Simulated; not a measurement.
# Co3O4 (Fd-3m): phonons up a ladder of methods, part 2 of 4

Wanted: the same phonon run on Co3O4 (Fd-3m) at several levels of theory.

DFT PBEsol+U, scalar-relativistic, plane waves, PAW; PAW set soft_1 (the session's first sound run).

So far. Step 4 (A magnetic order at the starting cell, 28 atoms): At this level the gap is 1.84 eV on the k-mesh of the self-consistent run, which can miss the band edges. The cell carries a net spin moment of 0.00 μB and an absolute one of 12.02 μB, so the moments cancel. Step 7 (The orders compared): The start carried on is the ferromagnetic one.

The database entry behind the starting cell differs from later determinations by our own check (0.1 to 0.3 % short, probably kX units), so it need not match the best structure at ambient conditions.

In doubt: warnings of the run leave room for a lower electronic state, so energies may not be the lowest and differences between runs may mislead.

### Step 8. Bringing the structure to rest

Harmonic phonons are second derivatives at a point where the forces vanish, and they are wanted at zero stress, so atoms and cell are relaxed first.

System of this step: Co3O4 (Fd-3m). It takes space group Fd-3m (No. 227, cubic). The conventional cell has a = 8.065 Å, b = 8.065 Å, c = 8.065 Å, α = 90.00°, β = 90.00°, γ = 90.00°. Nearest to Co lie 6 O at 1.92 Å. Nearest to Co lie 4 O at 1.93 Å. Nearest to O lie 4 Co at 1.92 to 1.93 Å. Farther neighbours and most contacts between anions are not listed.

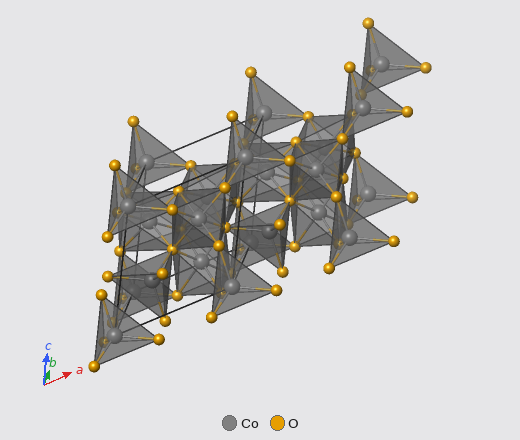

The cell of this step (cobalt grey, oxygen orange). 2×1×1 cells are drawn. Some periodic images of atoms are drawn too.

File input.yaml:

```yaml
crystal:
  lattice:
    - [0.0, 4.0325, 4.0325]
    - [4.0325, 0.0, 4.0325]
    - [4.0325, 4.0325, 0.0]
  atoms:
    - { symbol: Co, position: [0.625, 0.625, 0.625] }
    - { symbol: Co, position: [0.125, 0.625, 0.625] }
    - { symbol: Co, position: [0.625, 0.625, 0.125] }
    - { symbol: Co, position: [0.625, 0.125, 0.625] }
    - { symbol: Co, position: [0.0, 0.0, 0.0], spin: 2.6 }
    - { symbol: Co, position: [0.25, 0.25, 0.25], spin: 2.6 }
    - { symbol: O, position: [0.388, 0.388, 0.388] }
    - { symbol: O, position: [0.414, 0.862, 0.862] }
    - { symbol: O, position: [0.388, 0.388, 0.836] }
    - { symbol: O, position: [0.862, 0.414, 0.862] }
    - { symbol: O, position: [0.836, 0.388, 0.388] }
    - { symbol: O, position: [0.862, 0.862, 0.862] }
    - { symbol: O, position: [0.388, 0.836, 0.388] }
    - { symbol: O, position: [0.862, 0.862, 0.414] }
kpoints:
  mp_grid: { grid: [6, 6, 6] }
hamiltonian:
  xc: pbesol
  hubbard:
    sites: [{ species: Co, l: d, u_eff: 3.32 }]
    projectors: ortho-atomic
  pseudopotentials: { kind: paw, paw: { folder: soft_1 }, xc_functional: pbe }
scf:
  occupations: { method: gaussian, width: 0.02 }
output:
  forces: true
  stress: true
  eigenvalues: true
  populations: true
magnetization:
  spin_polarized: true
relax:
  adjacent_minimum: "off"
  f_tol: 0.005
  max_steps: 80
  cell: { stress_tol: 0.05 }
```

Command:

```
$ dft run input.yaml --threads 16 --pin off --max-ram 61440MiB --backend cuda --events-out ev --progress --plain --runs-dir out --max-vram 78GiB
```

Numbers of over 12 decimals in the logs are rounded to 6 here.

The program printed:

```text
[...]
Crystal: 14 atoms, lattice volume = 131.145 Å³
Basis set: ecut = 420 eV, 2637 PW (Γ), exchange–correlation on 80×80×80 points (8 copies of the dense FFT grid, shifted against one another)
Bands: 94, of which v1, the nominal top of the filled ones, is band 75 counted from 1 (74 counted from 0)
Symmetry: 48 space group operations
[...]
k-points: 16 of 216
[...]
Starting moments: Σ|m| = 5.2 μB on 2 of 14 sites
[...]
SCF iter   1: F=—  HF=-35042.760578 eV  |F-HF|=—  |Δ(HF+E_count)|=         —  Δρ=2.57e-1 (↑1.90e-1 ↓2.57e-1)  dr2=1.97e2  dr2_m=4.67e0  M=2.722 μB ∫|m|=3.111 μB  β_m=0.30  ethr=3.10e-3  ⟨swp⟩=6.0  Hψ=9610  notcnv=0  defer=40
[...]
SCF iter   5: F=—  HF=-35028.725109 eV  |F-HF|=—  |Δ(HF+E_count)|=   1.85e-4  Δρ=1.78e-2 (↑1.52e-2 ↓1.78e-2)  dr2=1.03e0  dr2_m=1.37e-2  M=6.000 μB ∫|m|=6.041 μB  β_m=0.32  ethr=1.82e-3  ⟨swp⟩=3.4  Hψ=5424  notcnv=0  defer=362
[...]
SCF 1 converged in 23 iterations: F = -35029.996580 eV  dr2 = 7.69e-9
[...]
relax step   1: F+E_penalty+E_count = -35029.99658006 eV  Δ(F+E_penalty+E_count) = +0.000e0 eV  max|allowed force component| = 2.438e-1 eV/Å  Δτ_max = 0.0000 Å  P = -2.281 GPa  Ω = 131.145 Å³  (23 SCF iters, dr2 threshold 1.00e-7 eV, accepted)
[...]
SCF 2 converged in 6 iterations: F = -35030.019189 eV  dr2 = 8.61e-7
relax step   2: F+E_penalty+E_count = -35030.01918910 eV  Δ(F+E_penalty+E_count) = -2.261e-2 eV  max|allowed force component| = 1.346e-1 eV/Å  Δτ_max = 0.0062 Å  P = -1.213 GPa  Ω = 130.716 Å³  energy of the carried Pulay correction = +1.626e-3 eV  (6 SCF iters, dr2 threshold 1.40e-6 eV, accepted)
[...]
SCF 3 converged in 7 iterations: F = -35030.029711 eV  dr2 = 1.27e-6
relax step   3: F+E_penalty+E_count = -35030.02971124 eV  Δ(F+E_penalty+E_count) = -1.052e-2 eV  max|allowed force component| = 2.775e-3 eV/Å  Δτ_max = 0.0078 Å  P = +0.033 GPa  Ω = 130.258 Å³  energy of the carried Pulay correction = +3.363e-3 eV  (7 SCF iters, dr2 threshold 1.40e-6 eV, accepted)
[...]
SCF 4 converged in 11 iterations: F = -35030.026691 eV  dr2 = 2.21e-12
relax step   4: F+E_penalty+E_count = -35030.02669102 eV  Δ(F+E_penalty+E_count) = +3.020e-3 eV  max|allowed force component| = 2.820e-3 eV/Å  Δτ_max = 0.0000 Å  P = -0.008 GPa  Ω = 130.258 Å³  stress off target by 7.79e-3 GPa  SCF on the basis re-selected at this cell (its energy is not comparable with the rows above)  (11 SCF iters)
[...]
SCF converged after 11 iterations
[...]
Occupation matrices written to <dir>
--- Relaxed structure (3 steps of the walk, 3 accepted, 1 SCFs on fresh bases) ---
  F+E_penalty+E_count = -35030.02669102 eV   max|allowed force component| = 2.820e-3 eV/Å   (the final SCF, on the basis selected at the relaxed cell)
  cell:  # Å, volume = 130.2581 Å³
    - [0, 4.023385, 4.023385]
    - [4.023385, 0, 4.023385]
    - [4.023385, 4.023385, 0]
  atoms:
    - { symbol: Co, position: [0.625, 0.625, 0.625] }
    - { symbol: Co, position: [0.125000, 0.625, 0.625] }
    - { symbol: Co, position: [0.625, 0.625, 0.125000] }
    - { symbol: Co, position: [0.625, 0.125000, 0.625] }
    - { symbol: Co, position: [0, 0, 0] }
    - { symbol: Co, position: [0.25, 0.25, 0.25] }
    - { symbol: O, position: [0.389000, 0.389000, 0.389000] }
    - { symbol: O, position: [0.417000, 0.861000, 0.861000] }
    - { symbol: O, position: [0.389000, 0.389000, 0.833000] }
    - { symbol: O, position: [0.861000, 0.417000, 0.861000] }
    - { symbol: O, position: [0.833000, 0.389000, 0.389000] }
    - { symbol: O, position: [0.861000, 0.861000, 0.861000] }
    - { symbol: O, position: [0.389000, 0.833000, 0.389000] }
    - { symbol: O, position: [0.861000, 0.861000, 0.417000] }
--- Löwdin populations: 14 sites ---
  site symbol       q [e]    m [muB]
     0     Co     15.8466     0.0611
     1     Co     15.8466     0.0611
     2     Co     15.8466     0.0611
     3     Co     15.8466     0.0611
     4     Co     15.7518     2.6054
     5     Co     15.7518     2.6054
     6      O      6.8063     0.0590
     7      O      6.8063     0.0590
     8      O      6.8063     0.0590
     9      O      6.8063     0.0590
    10      O      6.8063     0.0590
    11      O      6.8063     0.0590
    12      O      6.8063     0.0590
    13      O      6.8063     0.0590
  spilling = 0.004400 (of n_electrons = 150.000000)
```

Elapsed: 6.3 s, on 1 × NVIDIA GB200 with 16 threads of Arm Neoverse V2, shared host; peak memory 1.1 GiB; 46 s of CPU time.

The steps of the relaxation:

```
step  energy less that of the first step (eV)  largest force component (eV/Å)  pressure (GPa)  volume (Å³)
   1                                   0.0000                          0.2438           -2.28       131.15
   2                                  -0.0226                          0.1346           -1.21       130.72
   3                                  -0.0331                          0.0028            0.03       130.26
   4                                  -0.0301                          0.0028           -0.01       130.26
```

The log counts 1 steps on a newly chosen plane-wave basis, not all of them marked here; energy and pressure can jump at such steps.

The run keeps the 48 symmetry operations that it works with, so distortions that break them were not tested.

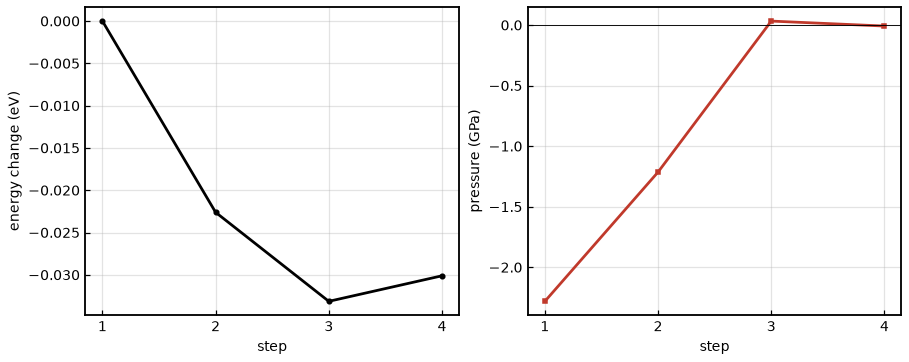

Energy and pressure along the relaxation.

```csv
"conventional cell, symmetrised",before,after,change
a (Å),8.065,8.047,-0.2 %
b (Å),8.065,8.047,-0.2 %
c (Å),8.065,8.047,-0.2 %
volume (Å³/atom),9.37,9.30,-0.7 %
```

The atoms that moved most (Å, as changes of fractional coordinates times the final cell):

```
atom      dx      dy      dz  length
 O13  -0.008   0.008  -0.008   0.014
 O11   0.008  -0.008  -0.008   0.014
  O9  -0.008  -0.008   0.008   0.014
  O7   0.008   0.008   0.008   0.014
 O10   0.008  -0.008   0.008   0.014
  O8  -0.008   0.008   0.008   0.014
 O14   0.008   0.008  -0.008   0.014
 O12  -0.008  -0.008  -0.008   0.014
```

Numbers from this step:

- absolute magnetization: 6.049 μB
- pressure: -0.007786 GPa
- gap on the k-mesh: 1.804 eV
- volume per atom: 9.304 Å³
- gap by spin: 1.972, 1.903 eV
- direct gap on mesh: 1.920 eV

In this step the volume went from 9.37 to 9.30 Å³/atom.

### Step 9. Tight relaxation

Phonons need a cell at rest on their own settings, so the relaxation is repeated with tight tolerances on forces and stress, using the mesh and the filling of the phonon run that follows.

input.yaml, the sections that differ from step 8:

```yaml
crystal:
  lattice:
    - [0.0, 4.0233852138, 4.0233852138]
    - [4.0233852138, 0.0, 4.0233852138]
    - [4.0233852138, 4.0233852138, 0.0]
  atoms:
    - { symbol: Co, position: [0.625, 0.625, 0.625] }
    - { symbol: Co, position: [0.125, 0.625, 0.625] }
    - { symbol: Co, position: [0.625, 0.625, 0.125] }
    - { symbol: Co, position: [0.625, 0.125, 0.625] }
    - { symbol: Co, position: [0.0, 0.0, 0.0], spin: 2.6 }
    - { symbol: Co, position: [0.25, 0.25, 0.25], spin: 2.6 }
    - { symbol: O, position: [0.3889999647, 0.3889999647, 0.3889999647] }
    - { symbol: O, position: [0.416999894, 0.8610000353, 0.8610000353] }
    - { symbol: O, position: [0.3889999647, 0.3889999647, 0.833000106] }
    - { symbol: O, position: [0.8610000353, 0.416999894, 0.8610000353] }
    - { symbol: O, position: [0.833000106, 0.3889999647, 0.3889999647] }
    - { symbol: O, position: [0.8610000353, 0.8610000353, 0.8610000353] }
    - { symbol: O, position: [0.3889999647, 0.833000106, 0.3889999647] }
    - { symbol: O, position: [0.8610000353, 0.8610000353, 0.416999894] }
kpoints:
  mp_grid: { grid: [8, 8, 8] }
relax:
  adjacent_minimum: "off"
  f_tol: 0.001
  max_steps: 60
  cell: { stress_tol: 0.01 }
# hamiltonian, scf, output, magnetization: as in step 8
```

The program printed:

```text
[...]
Crystal: 14 atoms, lattice volume = 130.258 Å³
Basis set: ecut = 420 eV, 2637 PW (Γ), exchange–correlation on 80×80×80 points (8 copies of the dense FFT grid, shifted against one another)
Bands: 94, of which v1, the nominal top of the filled ones, is band 75 counted from 1 (74 counted from 0)
Symmetry: 48 space group operations
[...]
k-points: 29 of 512
[...]
Starting moments: Σ|m| = 5.2 μB on 2 of 14 sites
[...]
--- Löwdin populations: 14 sites ---
  site symbol       q [e]    m [muB]
     0     Co     15.8466     0.0611
     1     Co     15.8466     0.0611
     2     Co     15.8466     0.0611
     3     Co     15.8466     0.0611
     4     Co     15.7517     2.6052
     5     Co     15.7517     2.6052
     6      O      6.8063     0.0590
     7      O      6.8063     0.0590
     8      O      6.8063     0.0590
     9      O      6.8063     0.0590
    10      O      6.8063     0.0590
    11      O      6.8063     0.0590
    12      O      6.8063     0.0590
    13      O      6.8063     0.0590
  spilling = 0.004400 (of n_electrons = 150.000000)
[key lines of the parts left out:]
SCF converged after 8 iterations
```

Elapsed: 9.5 s, on 1 × NVIDIA GB200 with 16 threads; peak memory 1.3 GiB.

Little changed from the start: no atom moved by 0.005 Å and no cell edge by 0.1 %.

This step gave:

| Property | Result |
| --- | --- |
| magnetization | 6 μB |
| pressure | -3.22e-4 GPa |
| gap on the k-mesh | 1.818 eV |
| volume per atom | 9.303 Å³ |
| gap by spin | 1.986, 1.904 eV |
| direct gap on mesh | 1.917 eV |

The largest force component left is 0.0050 meV/Å and the pressure is 0.000 GPa, within the tolerances set. The cell now holds 9.30 Å³/atom.

(Continued in part 3 of 4.)

[Logs are printed without paths, hosts, clocks, repeated set-up lines and the standing remarks that a program may print on its own settings, such as how far it seeks lower states.]

[Hosts, paths, dates, database ids (printed as entryN), source tags and the programs' standing remarks are cut or masked in the printed files.]
